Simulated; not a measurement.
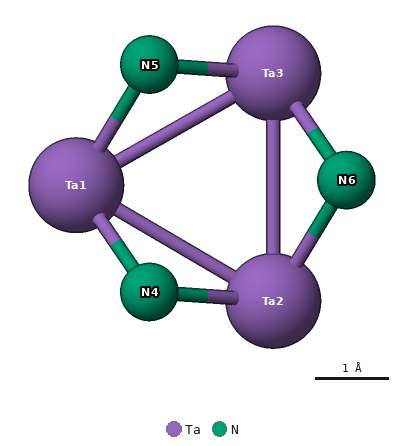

The structure as given in the input (ball-and-stick view of the molecule without its box, seen on its broad side; atoms are numbered from 1 in the order of the input). An atom can appear more than once, as a periodic image. Bond lengths as drawn: N–Ta 2.11 Å and Ta–Ta 3.15 Å.

Geometry relaxation of TaN (part 1 of 3)

The run: geometry relaxation of TaN (6 atoms in the cell). Method and program: DFT PBE, scalar-relativistic, plane waves, PAW, spin-polarised.

The structure derives from an entry of the Crystallography Open Database. It belongs to a series of runs on one base structure; here: cluster of 6 atoms cut as a sphere about cell point 1/2. Figures and captions count atoms from 1; the log counts them from 0 in places.

Log:
```
Engine: dft, x86_64-unknown-linux-gnu
Pseudopotentials: kind: paw
Pseudopotential: Ta, paw, valence charge 13, recommended cutoff 420 eV (normal), Ta.paw
Pseudopotential: N, paw, valence charge 5, recommended cutoff 420 eV (normal), N.paw
Functional definition: PBE
  parameter kappa = 0.804
  parameter beta = 0.06672455060314922
  exchange = pbe_x(kappa = kappa, mu = beta*pi^2/3)
  correlation = pbe_c(beta = beta)
Crystal: 6 atoms, lattice volume = 1479.816 Å³
Basis set: ecut = 420 eV, 28925 PW (Γ), exchange–correlation on 160×180×144 points (8 copies of the dense FFT grid, shifted against one another)
Bands: 36, of which v1, the nominal top of the filled ones, is band 27 counted from 1 (26 counted from 0)
Symmetry: 2 space group operations
Space group: Pm (ITA 6), of the structure as read, at distance tolerance 1.1e-4 Å
Magnetic group: BNS 6.18 (UNI 25), of the structure as read, at distance tolerance 1.1e-4 Å
k-points: 1
Non-local potential: Ta, projectors of the file, l = 0: 3, l = 1: 2, l = 2: 2, l = 3: 1
Non-local potential: N, projectors of the file, l = 0: 2, l = 1: 2, l = 2: 1
PAW form: soft (Blöchl's): semilocal exchange-correlation on the pseudo side does not see the compensation charge
PAW one-centre angular grid: Ta, 590 points (default); XC on 64 Gauss nodes
PAW one-centre angular grid: N, 110 points (default); XC on 64 Gauss nodes
Initial density: superposition of atomic densities (neutral atoms: chi_scale 0, normalization atom)
Starting moments: Σ|m| = 4.8 μB on 6 of 6 sites
Initial wavefunctions: pseudopotential atomic-orbital guess
Functional: x = pbe(κ = 0.804, μ = 0.2195149727645171), c = pbe(β = 0.06672455060314922)
SCF iter   1: F=—  HF=-30924.287074 eV  |F-HF|=—  |Δ(HF+E_count)|=         —  Δρ=1.83e-2 (↑1.43e-2 ↓1.83e-2)  dr2=3.17e1  dr2_m=4.29e-1  M=2.189 μB ∫|m|=2.394 μB  β_m=0.30  ethr=3.10e-3  ⟨swp⟩=7.0  Hψ=313  notcnv=0
Mixer restart at iter 1: flushing history
preconditioner: auto → Resta (q_TF=auto, 1.571 Å⁻¹)  ε∞=2.9  [insulator: Δε(μ)=0.105 eV  Ē_g=3.443 eV  σ=0.050 eV  W_gap=0.86  n_scr=86 (ndim 8)  ℏωp=4.7 eV  f_vac=0.793  D(μ)=10.36/eV (n_scr^D=30)  ε∞_Penn≈2.9  vacuum switching on, ρ_ref=8.6e-4 e/Å³]
spin=Collinear: Resta preconditioning applied to the charge; magnetization (m = ρ↑ − ρ↓) channel mixes plain (no charge-response kernel on spin).
SCF iter   2: F=—  HF=-30934.573952 eV  |F-HF|=—  |Δ(HF+E_count)|=    1.03e1  Δρ=7.82e-3 (↑6.78e-3 ↓7.82e-3)  dr2=5.21e0  dr2_m=2.41e-1  M=2.180 μB ∫|m|=2.293 μB  β_m=0.38  ethr=3.10e-3  ⟨swp⟩=4.0  Hψ=189  notcnv=0  defer=7
SCF iter   3: F=—  HF=-30936.088805 eV  |F-HF|=—  |Δ(HF+E_count)|=    1.51e0  Δρ=5.62e-3 (↑5.62e-3 ↓3.76e-3)  dr2=5.49e-1  dr2_m=9.00e-2  M=2.495 μB ∫|m|=2.598 μB  β_m=0.54  ethr=3.10e-3  ⟨swp⟩=3.0  Hψ=138  notcnv=0  defer=7
SCF iter   4: F=—  HF=-30936.230318 eV  |F-HF|=—  |Δ(HF+E_count)|=   1.42e-1  Δρ=2.27e-3 (↑1.96e-3 ↓2.27e-3)  dr2=2.71e-1  dr2_m=2.85e-2  M=2.147 μB ∫|m|=2.341 μB  β_m=0.61  ethr=1.02e-3  ⟨swp⟩=4.5  Hψ=147  notcnv=0  defer=3
SCF iter   5: F=—  HF=-30936.384404 eV  |F-HF|=—  |Δ(HF+E_count)|=         —  Δρ=1.18e-3 (↑1.18e-3 ↓7.80e-4)  dr2=4.62e-2  dr2_m=6.56e-3  M=2.001 μB ∫|m|=2.258 μB  β_m=0.61  ethr=5.02e-4  ⟨swp⟩=3.0  Hψ=123  notcnv=0  defer=3
SCF iter   6: F=—  HF=-30936.412290 eV  |F-HF|=—  |Δ(HF+E_count)|=   2.79e-2  Δρ=5.03e-4 (↑5.03e-4 ↓2.85e-4)  dr2=5.88e-3  dr2_m=1.36e-3  M=2.000 μB ∫|m|=2.228 μB  β_m=0.77  ethr=8.55e-5  ⟨swp⟩=2.0  Hψ=127  notcnv=0  defer=6
SCF iter   7: F=—  HF=-30936.412781 eV  |F-HF|=—  |Δ(HF+E_count)|=   4.90e-4  Δρ=4.02e-4 (↑4.02e-4 ↓4.02e-4)  dr2=2.62e-2  dr2_m=3.39e-4  M=2.000 μB ∫|m|=2.204 μB  β_m=0.77  ethr=1.09e-5  ⟨swp⟩=2.0  Hψ=118  notcnv=0  defer=6
SCF iter   8: F=—  HF=-30936.415715 eV  |F-HF|=—  |Δ(HF+E_count)|=   2.93e-3  Δρ=2.38e-4 (↑1.76e-4 ↓2.38e-4)  dr2=5.03e-3  dr2_m=1.40e-4  M=2.000 μB ∫|m|=2.193 μB  β_m=0.69  ethr=1.09e-5  ⟨swp⟩=2.0  Hψ=108  notcnv=0  defer=6
SCF iter   9: F=—  HF=-30936.416623 eV  |F-HF|=—  |Δ(HF+E_count)|=   9.08e-4  Δρ=1.08e-4 (↑1.08e-4 ↓4.44e-5)  dr2=3.48e-4  dr2_m=5.37e-5  M=2.000 μB ∫|m|=2.182 μB  β_m=0.76  ethr=9.31e-6  ⟨swp⟩=2.0  Hψ=96  notcnv=0  defer=6
SCF iter  10: F=—  HF=-30936.416784 eV  |F-HF|=—  |Δ(HF+E_count)|=   1.61e-4  Δρ=3.23e-5 (↑3.23e-5 ↓2.71e-5)  dr2=2.43e-5  dr2_m=8.33e-6  M=2.000 μB ∫|m|=2.173 μB  β_m=0.78  ethr=6.45e-7  ⟨swp⟩=2.0  Hψ=99  notcnv=0  defer=6
SCF iter  11: F=—  HF=-30936.416783 eV  |F-HF|=—  |Δ(HF+E_count)|=   1.04e-6  Δρ=2.73e-5 (↑2.72e-5 ↓2.73e-5)  dr2=4.49e-5  dr2_m=2.71e-6  M=2.000 μB ∫|m|=2.169 μB  β_m=0.78  ethr=4.50e-8  ⟨swp⟩=2.5  Hψ=125  notcnv=0  defer=6
SCF iter  12: F=—  HF=-30936.416802 eV  |F-HF|=—  |Δ(HF+E_count)|=   1.91e-5  Δρ=1.27e-5 (↑1.27e-5 ↓1.07e-5)  dr2=1.76e-6  dr2_m=1.60e-6  M=2.000 μB ∫|m|=2.168 μB  β_m=0.85  ethr=4.50e-8  ⟨swp⟩=2.0  Hψ=102  notcnv=0  defer=6
SCF iter  13: F=—  HF=-30936.416808 eV  |F-HF|=—  |Δ(HF+E_count)|=   6.28e-6  Δρ=1.00e-5 (↑8.49e-6 ↓1.00e-5)  dr2=5.67e-7  dr2_m=1.09e-6  M=2.000 μB ∫|m|=2.166 μB  β_m=0.92  ethr=3.27e-9  ⟨swp⟩=3.0  Hψ=122  notcnv=0  defer=6
SCF iter  14: F=—  HF=-30936.416813 eV  |F-HF|=—  |Δ(HF+E_count)|=   4.66e-6  Δρ=8.89e-6 (↑6.89e-6 ↓8.89e-6)  dr2=4.75e-7  dr2_m=7.90e-7  M=2.000 μB ∫|m|=2.166 μB  β_m=0.96  ethr=1.05e-9  ⟨swp⟩=13.5  Hψ=610  notcnv=0
SCF iter  15: F=—  HF=-30936.416818 eV  |F-HF|=—  |Δ(HF+E_count)|=   5.30e-6  Δρ=9.07e-6 (↑6.93e-6 ↓9.07e-6)  dr2=4.76e-7  dr2_m=8.16e-7  M=2.000 μB ∫|m|=2.166 μB  β_m=0.48  ethr=8.81e-10  ⟨swp⟩=13.0  Hψ=546  notcnv=0
SCF iter  16: F=-30936.416834 eV  HF=-30936.416832 eV  |F-HF|=1.09e-6  |Δ(HF+E_count)|=   1.45e-5  Δρ=9.49e-6 (↑9.49e-6 ↓8.16e-6)  dr2=1.38e-6  dr2_m=9.13e-7  M=2.000 μB ∫|m|=2.166 μB  β_m=0.51  ethr=8.81e-10  ⟨swp⟩=13.5  Hψ=615  notcnv=0
SCF iter  17: F=-30936.416857 eV  HF=-30936.416855 eV  |F-HF|=2.08e-6  |Δ(HF+E_count)|=   2.27e-5  Δρ=9.95e-6 (↑7.79e-6 ↓9.95e-6)  dr2=7.59e-7  dr2_m=9.98e-7  M=2.000 μB ∫|m|=2.166 μB  β_m=0.68  ethr=8.81e-10  ⟨swp⟩=14.5  Hψ=662  notcnv=0
SCF iter  18: F=-30936.416904 eV  HF=-30936.416903 eV  |F-HF|=8.90e-7  |Δ(HF+E_count)|=   4.82e-5  Δρ=1.03e-5 (↑1.03e-5 ↓9.29e-6)  dr2=2.08e-6  dr2_m=1.08e-6  M=2.000 μB ∫|m|=2.169 μB  β_m=0.85  ethr=8.81e-10  ⟨swp⟩=15.0  Hψ=694  notcnv=0
SCF iter  19: F=-30936.416991 eV  HF=-30936.416994 eV  |F-HF|=2.94e-6  |Δ(HF+E_count)|=   9.04e-5  Δρ=1.27e-5 (↑1.27e-5 ↓6.65e-6)  dr2=5.95e-6  dr2_m=9.39e-7  M=2.000 μB ∫|m|=2.179 μB  β_m=1.00  ethr=8.81e-10  ⟨swp⟩=18.0  Hψ=815  notcnv=0
SCF iter  20: F=-30936.417028 eV  HF=-30936.417050 eV  |F-HF|=2.19e-5  |Δ(HF+E_count)|=   5.64e-5  Δρ=1.54e-5 (↑1.44e-5 ↓1.54e-5)  dr2=2.96e-5  dr2_m=8.56e-7  M=2.000 μB ∫|m|=2.203 μB  β_m=1.00  ethr=8.81e-10  ⟨swp⟩=20.0  Hψ=846  notcnv=0
SCF iter  21: F=-30936.416984 eV  HF=-30936.417049 eV  |F-HF|=6.52e-5  |Δ(HF+E_count)|=   1.32e-6  Δρ=2.75e-5 (↑2.35e-5 ↓2.75e-5)  dr2=9.62e-5  dr2_m=1.77e-6  M=2.000 μB ∫|m|=2.190 μB  ethr=8.81e-10  ⟨swp⟩=3.5  Hψ=357  notcnv=0
Mixer restart at iter 21: flushing history
iteration 21: the SCF's residuals had fallen too slowly under its mixing. It goes on by minimising its free energy, and can end on another state than longer mixing would; under `scf.algorithm: density_mixing` no SCF does so, but by `scf.convergence.dm_fallback`
SCF iter  22: F=—  HF=-30936.417049 eV  |F-HF|=—  |Δ(HF+E_count)|=   3.82e-7  Δρ=1.91e-5 (↑1.91e-5 ↓1.64e-5)  dr2=3.68e-5  dr2_m=4.01e-7  M=2.000 μB ∫|m|=2.191 μB  ethr=8.81e-10  ⟨swp⟩=5.5  Hψ=528  notcnv=0
SCF iter  23: F=—  HF=-30936.417044 eV  |F-HF|=—  |Δ(HF+E_count)|=   5.41e-6  Δρ=6.69e-6 (↑6.69e-6 ↓3.81e-6)  dr2=2.73e-6  dr2_m=1.64e-7  M=2.000 μB ∫|m|=2.192 μB  ethr=8.81e-10  ⟨swp⟩=10.0  Hψ=569  notcnv=0
SCF iter  24: F=-30936.417049 eV  HF=-30936.417050 eV  |F-HF|=4.79e-7  |Δ(HF+E_count)|=   5.80e-6  Δρ=2.95e-6 (↑2.95e-6 ↓2.64e-6)  dr2=6.40e-7  dr2_m=5.90e-8  M=2.000 μB ∫|m|=2.198 μB  ethr=8.81e-10  ⟨swp⟩=11.0  Hψ=597  notcnv=0
SCF iter  25: F=-30936.417049 eV  HF=-30936.417050 eV  |F-HF|=4.79e-7  |Δ(HF+E_count)|=  3.64e-12  Δρ=2.95e-6 (↑2.95e-6 ↓2.64e-6)  dr2=6.40e-7  dr2_m=5.90e-8  M=2.000 μB ∫|m|=2.198 μB  ethr=8.81e-10  ⟨swp⟩=10.5  Hψ=568  notcnv=0
at 5 of the mixer's solves, the last at iteration 20, it left a direction of its history that read negative out of its fit and stepped the other way along it
SCF 1 converged in 25 iterations: F = -30936.417049 eV  dr2 = 6.40e-7
  greatest PAW one-centre occupation: 0.999 electrons in one spin orbital (limit 2), on the Ta atom at site 0 (counted from 0), in its partial waves of l = 0
relax step   1: F+E_penalty+E_count = -30936.41704905 eV  Δ(F+E_penalty+E_count) = +0.000e0 eV  max|allowed force component| = 6.272e0 eV/Å  Δτ_max = 0.0000 Å  (25 SCF iters, dr2 threshold 2.25e-5 eV, accepted)
Initial density: handed on by an earlier stage of this run
Starting moments: Σ|m| = 4.8 μB on 6 of 6 sites; this step starts from the density that it was given
Initial wavefunctions: those handed on with the density
iter 1 solved again at ethr=2.01e-3 eV; its pass at ethr=3.10e-3 eV (dr2=1.09e0 eV) is discarded
SCF iter   1: F=—  HF=-30939.656305 eV  |F-HF|=—  |Δ(HF+E_count)|=         —  Δρ=5.95e-3 (↑5.95e-3 ↓5.61e-3)  dr2=1.11e0  dr2_m=1.13e-1  M=2.000 μB ∫|m|=2.098 μB  β_m=0.30  ethr=2.01e-3  ⟨swp⟩=1.0  Hψ=349  notcnv=0  defer=3
preconditioner: auto → Resta (q_TF=auto, 1.571 Å⁻¹)  ε∞=2.4  [insulator: Δε(μ)=0.648 eV  Ē_g=4.053 eV  σ=0.050 eV  W_gap=1.00  n_scr=86 (ndim 8)  ℏωp=4.7 eV  f_vac=0.818  D(μ)=0.00/eV (n_scr^D=0)  ε∞_Penn≈2.4  vacuum switching on, ρ_ref=1.2e-3 e/Å³]
spin=Collinear: Resta preconditioning applied to the charge; magnetization (m = ρ↑ − ρ↓) channel mixes plain (no charge-response kernel on spin).
SCF iter   2: F=—  HF=-30940.306531 eV  |F-HF|=—  |Δ(HF+E_count)|=   6.50e-1  Δρ=3.68e-3 (↑3.68e-3 ↓3.40e-3)  dr2=2.73e-1  dr2_m=5.99e-2  M=2.000 μB ∫|m|=2.100 μB  β_m=0.45  ethr=2.01e-3  ⟨swp⟩=2.0  Hψ=105  notcnv=0  defer=9
SCF iter   3: F=—  HF=-30940.690594 eV  |F-HF|=—  |Δ(HF+E_count)|=   3.84e-1  Δρ=1.33e-3 (↑1.33e-3 ↓1.22e-3)  dr2=3.03e-2  dr2_m=9.97e-3  M=2.000 μB ∫|m|=2.093 μB  β_m=0.51  ethr=5.06e-4  ⟨swp⟩=3.0  Hψ=125  notcnv=0  defer=9
SCF iter   4: F=—  HF=-30940.770266 eV  |F-HF|=—  |Δ(HF+E_count)|=   7.97e-2  Δρ=5.01e-4 (↑5.01e-4 ↓4.35e-4)  dr2=5.01e-3  dr2_m=1.22e-3  M=2.000 μB ∫|m|=2.096 μB  β_m=0.55  ethr=5.62e-5  ⟨swp⟩=2.5  Hψ=112  notcnv=0  defer=9
SCF iter   5: F=—  HF=-30940.775365 eV  |F-HF|=—  |Δ(HF+E_count)|=   5.10e-3  Δρ=1.77e-4 (↑1.77e-4 ↓1.47e-4)  dr2=5.94e-4  dr2_m=2.25e-4  M=2.000 μB ∫|m|=2.099 μB  β_m=0.70  ethr=9.28e-6  ⟨swp⟩=2.0  Hψ=111  notcnv=0  defer=9
SCF iter   6: F=—  HF=-30940.776361 eV  |F-HF|=—  |Δ(HF+E_count)|=   9.96e-4  Δρ=7.31e-5 (↑7.13e-5 ↓7.31e-5)  dr2=1.01e-4  dr2_m=5.51e-5  M=2.000 μB ∫|m|=2.104 μB  β_m=0.85  ethr=1.10e-6  ⟨swp⟩=2.0  Hψ=120  notcnv=0  defer=9
SCF iter   7: F=—  HF=-30940.776616 eV  |F-HF|=—  |Δ(HF+E_count)|=   2.55e-4  Δρ=6.88e-5 (↑6.88e-5 ↓3.94e-5)  dr2=2.12e-4  dr2_m=2.44e-5  M=2.000 μB ∫|m|=2.108 μB  β_m=0.77  ethr=1.87e-7  ⟨swp⟩=3.0  Hψ=119  notcnv=0  defer=9
SCF iter   8: F=—  HF=-30940.776716 eV  |F-HF|=—  |Δ(HF+E_count)|=   9.96e-5  Δρ=4.73e-5 (↑2.40e-5 ↓4.73e-5)  dr2=7.25e-5  dr2_m=1.41e-5  M=2.000 μB ∫|m|=2.109 μB  β_m=0.78  ethr=1.87e-7  ⟨swp⟩=2.0  Hψ=108  notcnv=0  defer=9
iter 9 did not close the SCF: its close was put off for a magnetic moment that had not settled (scf_convergence_deferred on its scf_iter line)
SCF iter   9: F=-30940.776773 eV  HF=-30940.776796 eV  |F-HF|=2.34e-5  |Δ(HF+E_count)|=   8.01e-5  Δρ=3.06e-5 (↑2.74e-5 ↓3.06e-5)  dr2=4.44e-5  dr2_m=5.89e-6  M=2.000 μB ∫|m|=2.110 μB  β_m=0.80  ethr=1.34e-7  ⟨swp⟩=19.0  Hψ=693  notcnv=0
iter 10 did not close the SCF: its close was put off for a magnetic moment that had not settled (scf_convergence_deferred on its scf_iter line)
SCF iter  10: F=-30940.776806 eV  HF=-30940.776834 eV  |F-HF|=2.74e-5  |Δ(HF+E_count)|=   3.77e-5  Δρ=2.50e-5 (↑2.01e-5 ↓2.50e-5)  dr2=4.03e-5  dr2_m=2.80e-6  M=2.000 μB ∫|m|=2.111 μB  β_m=0.73  ethr=8.21e-8  ⟨swp⟩=13.0  Hψ=617  notcnv=0
iter 11 did not close the SCF: its close was put off for a magnetic moment that had not settled (scf_convergence_deferred on its scf_iter line)
SCF iter  11: F=-30940.776849 eV  HF=-30940.776847 eV  |F-HF|=2.31e-6  |Δ(HF+E_count)|=   1.30e-5  Δρ=1.43e-5 (↑8.47e-6 ↓1.43e-5)  dr2=3.05e-6  dr2_m=1.57e-6  M=2.000 μB ∫|m|=2.111 μB  β_m=0.86  ethr=7.47e-8  ⟨swp⟩=13.0  Hψ=603  notcnv=0
SCF iter  12: F=-30940.776863 eV  HF=-30940.776864 eV  |F-HF|=1.63e-7  |Δ(HF+E_count)|=   1.69e-5  Δρ=6.18e-6 (↑5.89e-6 ↓6.18e-6)  dr2=1.46e-6  dr2_m=3.83e-7  M=2.000 μB ∫|m|=2.110 μB  ethr=5.65e-9  ⟨swp⟩=11.5  Hψ=579  notcnv=0
SCF 2 converged in 12 iterations: F = -30940.776863 eV  dr2 = 1.46e-6
[... from here on the iterations of each SCF are left out, up to the last one ...]
relax step   2: F+E_penalty+E_count = -30940.77686340 eV  Δ(F+E_penalty+E_count) = -4.360e0 eV  max|allowed force component| = 2.653e0 eV/Å  Δτ_max = 0.1947 Å  (12 SCF iters, dr2 threshold 1.00e-4 eV, accepted)
preconditioner: auto → Resta (q_TF=auto, 1.571 Å⁻¹)  ε∞=2.0  [insulator: Δε(μ)=0.657 eV  Ē_g=4.630 eV  σ=0.050 eV  W_gap=1.00  n_scr=86 (ndim 8)  ℏωp=4.7 eV  f_vac=0.826  D(μ)=0.00/eV (n_scr^D=0)  ε∞_Penn≈2.0  vacuum switching on, ρ_ref=1.6e-3 e/Å³]
spin=Collinear: Resta preconditioning applied to the charge; magnetization (m = ρ↑ − ρ↓) channel mixes plain (no charge-response kernel on spin).
SCF 3 converged in 9 iterations: F = -30941.098031 eV  dr2 = 3.79e-7
relax step   3: F+E_penalty+E_count = -30941.09803120 eV  Δ(F+E_penalty+E_count) = -3.212e-1 eV  max|allowed force component| = 1.858e0 eV/Å  Δτ_max = 0.1297 Å  (9 SCF iters, dr2 threshold 1.00e-4 eV, accepted)
preconditioner: auto → Resta (q_TF=auto, 1.571 Å⁻¹)  ε∞=2.2  [insulator: Δε(μ)=0.602 eV  Ē_g=4.362 eV  σ=0.050 eV  W_gap=1.00  n_scr=86 (ndim 8)  ℏωp=4.7 eV  f_vac=0.822  D(μ)=0.00/eV (n_scr^D=0)  ε∞_Penn≈2.2  vacuum switching on, ρ_ref=1.4e-3 e/Å³]
spin=Collinear: Resta preconditioning applied to the charge; magnetization (m = ρ↑ − ρ↓) channel mixes plain (no charge-response kernel on spin).
SCF 4 converged in 8 iterations: F = -30941.251173 eV  dr2 = 3.49e-7
relax step   4: F+E_penalty+E_count = -30941.25117340 eV  Δ(F+E_penalty+E_count) = -1.531e-1 eV  max|allowed force component| = 3.238e-1 eV/Å  Δτ_max = 0.0679 Å  (8 SCF iters, dr2 threshold 1.00e-4 eV, accepted)
preconditioner: auto → Resta (q_TF=auto, 1.571 Å⁻¹)  ε∞=2.2  [insulator: Δε(μ)=0.638 eV  Ē_g=4.394 eV  σ=0.050 eV  W_gap=1.00  n_scr=86 (ndim 8)  ℏωp=4.7 eV  f_vac=0.822  D(μ)=0.00/eV (n_scr^D=0)  ε∞_Penn≈2.2  vacuum switching on, ρ_ref=1.4e-3 e/Å³]
spin=Collinear: Resta preconditioning applied to the charge; magnetization (m = ρ↑ − ρ↓) channel mixes plain (no charge-response kernel on spin).
SCF 5 converged in 9 iterations: F = -30941.276383 eV  dr2 = 6.82e-8
relax step   5: F+E_penalty+E_count = -30941.27638304 eV  Δ(F+E_penalty+E_count) = -2.521e-2 eV  max|allowed force component| = 1.308e-1 eV/Å  Δτ_max = 0.0307 Å  (9 SCF iters, dr2 threshold 6.55e-6 eV, accepted)
preconditioner: auto → Resta (q_TF=auto, 1.571 Å⁻¹)  ε∞=2.2  [insulator: Δε(μ)=0.632 eV  Ē_g=4.373 eV  σ=0.050 eV  W_gap=1.00  n_scr=86 (ndim 8)  ℏωp=4.7 eV  f_vac=0.822  D(μ)=0.00/eV (n_scr^D=0)  ε∞_Penn≈2.2  vacuum switching on, ρ_ref=1.4e-3 e/Å³]
spin=Collinear: Resta preconditioning applied to the charge; magnetization (m = ρ↑ − ρ↓) channel mixes plain (no charge-response kernel on spin).
SCF 6 converged in 10 iterations: F = -30941.293064 eV  dr2 = 4.42e-9
relax step   6: F+E_penalty+E_count = -30941.29306403 eV  Δ(F+E_penalty+E_count) = -1.668e-2 eV  max|allowed force component| = 8.298e-2 eV/Å  Δτ_max = 0.0376 Å  (10 SCF iters, dr2 threshold 1.07e-6 eV, accepted)
preconditioner: auto → Resta (q_TF=auto, 1.571 Å⁻¹)  ε∞=2.2  [insulator: Δε(μ)=0.579 eV  Ē_g=4.355 eV  σ=0.050 eV  W_gap=1.00  n_scr=86 (ndim 8)  ℏωp=4.7 eV  f_vac=0.821  D(μ)=0.00/eV (n_scr^D=0)  ε∞_Penn≈2.2  vacuum switching on, ρ_ref=1.4e-3 e/Å³]
spin=Collinear: Resta preconditioning applied to the charge; magnetization (m = ρ↑ − ρ↓) channel mixes plain (no charge-response kernel on spin).
the starting moments were not kept: 3 of 6 ended reversed and 3 kept their direction, counting a site from 0.1 of the cell's largest site moment. The largest reversed, site 3 (counted from 0, in the order of the report's site_moments_mub), started with +0.4 μB and closes at -2.4e-2 μB in its sphere.
SCF 7 converged in 10 iterations: F = -30941.299880 eV  dr2 = 2.61e-8
relax step   7: F+E_penalty+E_count = -30941.29988010 eV  Δ(F+E_penalty+E_count) = -6.816e-3 eV  max|allowed force component| = 3.473e-2 eV/Å  Δτ_max = 0.0398 Å  (10 SCF iters, dr2 threshold 1.12e-6 eV, accepted)
```

Cost: the PBE relaxation behind this (6 atoms in its input) needed 1.8 min of wall time on 4 threads of Intel Xeon Platinum 8259CL (Skylake/Cascade Lake), with a peak memory of 1.3 GiB. The command was `dft run input.yaml --threads 4 --pin off --max-ram 11264MiB --backend cpu --events-out ev --progress --plain --runs-dir out`. The host was shared, so the time is rough. The program was a development build.
